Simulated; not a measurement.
## GaAs (F-43m): in-plane stress against strain, fitted and tested on a withheld row

System: GaAs (F-43m), 1 Ga and 1 As in the cell. From the study “GaAs (F-43m) under biaxial strain in the (001) plane”.

Method: DFT PBE, scalar-relativistic, plane waves, PAW; PAW set soft_1. Settings shared by all rows: cutoff 420 eV, 12×12×12 k-mesh. At strain (%) 1 the gap on the mesh is under 0.05 eV, where mesh and smearing no longer suit, so this member is left out. Only the zone centre was solved, so an instability at another wavevector cannot show here.

Stress is positive in compression; energies are extrapolated to zero smearing, and E0 is that at rest; members with a gap under 0.05 eV are left out; the edges not held and the atoms are relaxed in each cell.

Computed values, one withheld:

| strain (%) | in-plane stress (GPa) |
| --- | --- |
| -4 | 4.927 |
| -3 | 3.562 |
| -2 | ? |
| -1 | 1.104 |
| 0 | 0.001 |
| 2 | -1.942 |
| 3 | -2.819 |
| 4 | -3.629 |

**Question.** What in-plane stress should the row at strain = -2 % hold? Fit a suitable law to the other rows.

**Law.** Hooke's law makes the stress proportional to the strain at first, and higher-order elasticity bends the line, so a cubic is fitted; stress is positive in compression. In symbols, σ = c0 + c1 x + c2 x² + c3 x³, x in %, with in-plane stress in GPa.

**Fit.** Least squares on 7 rows gives c0 = 0.0077398, c1 = -1.05376, c2 = 0.040192 and c3 = -9.9485e-4.

| strain (%) | computed | fit | computed − fit |
| --- | --- | --- | --- |
| -4 | 4.927 | 4.9295 | -0.0025 |
| -3 | 3.562 | 3.5576 | 0.0044 |
| -1 | 1.104 | 1.1027 | 0.0013 |
| 0 | 0.001 | 0.0077 | -0.0067 |
| 2 | -1.942 | -1.9470 | 0.0050 |
| 3 | -2.819 | -2.8187 | -0.0003 |
| 4 | -3.629 | -3.6279 | -0.0011 |

The slope at zero strain gives a biaxial modulus of −100 c1 = 105 GPa in the (001) plane.

**Prediction.** At strain = -2 % the law predicts 2.2840 GPa. The computed value is 2.289 GPa, 0.0050 above the prediction (0.2 % of it). The row lies between fitted rows, so this is an interpolation. The miss is 1.3 times the rms residual of the fit, 0.0038.

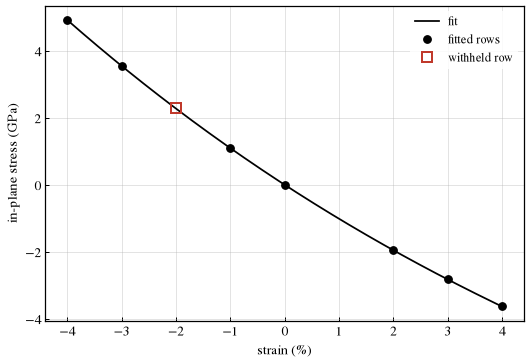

The rows, the fitted law and the withheld row.

Measured cost of this study's runs, whether or not they are used above (PBE, GaAs, 2 atoms, k-mesh 12×12×12, cutoff 420 eV), all on 4 threads of Arm Neoverse V1, shared host:

| run | runs | wall time |
| --- | --- | --- |
| cell relaxation | 9 | 4.5 to 16 s each |
| DFPT phonons | 8 | 14 to 35 s each |

[Hosts, paths, dates, database ids (printed as entryN), source tags and the programs' standing remarks are cut or masked in the printed files.]
